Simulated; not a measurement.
## BaTiO3 (P4mm): energy less the reference against strain, fitted and tested on a withheld row

The database entry behind the starting cell differs from later determinations by our own check (c/a about 0.6 % short), so it need not match the best structure at ambient conditions.

System: BaTiO3 (P4mm), 3 O, 1 Ti and 1 Ba in the cell. From the study “BaTiO3 (P4mm): modes against biaxial strain in the (001) plane, that of a and b”.

Method: DFT LDA, scalar-relativistic, plane waves, PAW; PAW set soft_1. Settings shared by all rows: cutoff 420 eV. Spin-orbit coupling is left out, which can matter for the heavy elements here. The PAW files were made for PBE; the program adapts parts of them to the functional of the run, but their partial waves stay those of PBE, an approximation that was not tested in this session. Only the zone centre was solved, so an instability at another wavevector cannot show here.

Stress is positive in compression; energies are extrapolated to zero smearing, and E0 is that at rest; the axis is the normal of the plane; imaginary frequencies occur in the series; the edges not held and the atoms are relaxed in each cell.

Computed values, one withheld:

| strain (%) | energy less the reference (meV/atom) |
| --- | --- |
| -4 | 42.48 |
| -3 | 24.25 |
| -2 | 10.77 |
| -1 | 2.68 |
| 0 | 0.00 |
| 1 | ? |
| 2 | 10.05 |
| 3 | 22.12 |
| 4 | 38.56 |

**Question.** What energy less the reference should the row at strain = 1 % hold? Fit a suitable law to the other rows.

**Law.** Counted from rest, the energy starts with the square of the strain, and a cubic term holds the first anharmonic part. In symbols, E = c2 x² + c3 x³, x in %, with energy less the reference in meV/atom.

**Fit.** Least squares on 7 rows gives c2 = 2.5458 and c3 = -0.032139.

| strain (%) | computed | fit | computed − fit |
| --- | --- | --- | --- |
| -4 | 42.48 | 42.790 | -0.310 |
| -3 | 24.25 | 23.780 | 0.470 |
| -2 | 10.77 | 10.440 | 0.330 |
| -1 | 2.68 | 2.578 | 0.102 |
| 2 | 10.05 | 9.926 | 0.124 |
| 3 | 22.12 | 22.044 | 0.076 |
| 4 | 38.56 | 38.676 | -0.116 |

The cubic term is negative, so stretching costs less than compression of the same size.

**Prediction.** At strain = 1 % the law predicts 2.514 meV/atom. The computed value is 2.57 meV/atom, 0.056 above the prediction. The row lies between fitted rows, so this is an interpolation. The miss is smaller than the rms residual of the fit, 0.259.

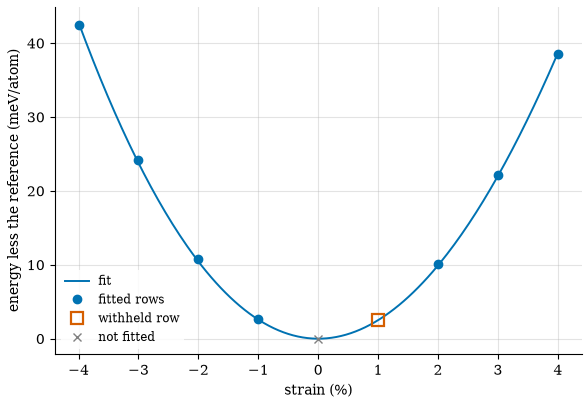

The rows, the fitted law and the withheld row.

Measured cost of this study's runs, whether or not they are used above (LDA, BaTiO3, 5 atoms, cutoff 420 eV), all on 8 threads of Arm Neoverse V2, shared host:

| run | k-mesh | runs | wall time |
| --- | --- | --- | --- |
| cell relaxation | 6×6×6 | 1 | 9.5 s |
| cell relaxation | 8×8×8 | 10 | 5.1 to 25 s each |
| DFPT phonons | 8×8×8 | 9 | 77 to 87 s each |

[Hosts, paths, dates, database ids (printed as entryN), source tags and the programs' standing remarks are cut or masked in the printed files.]
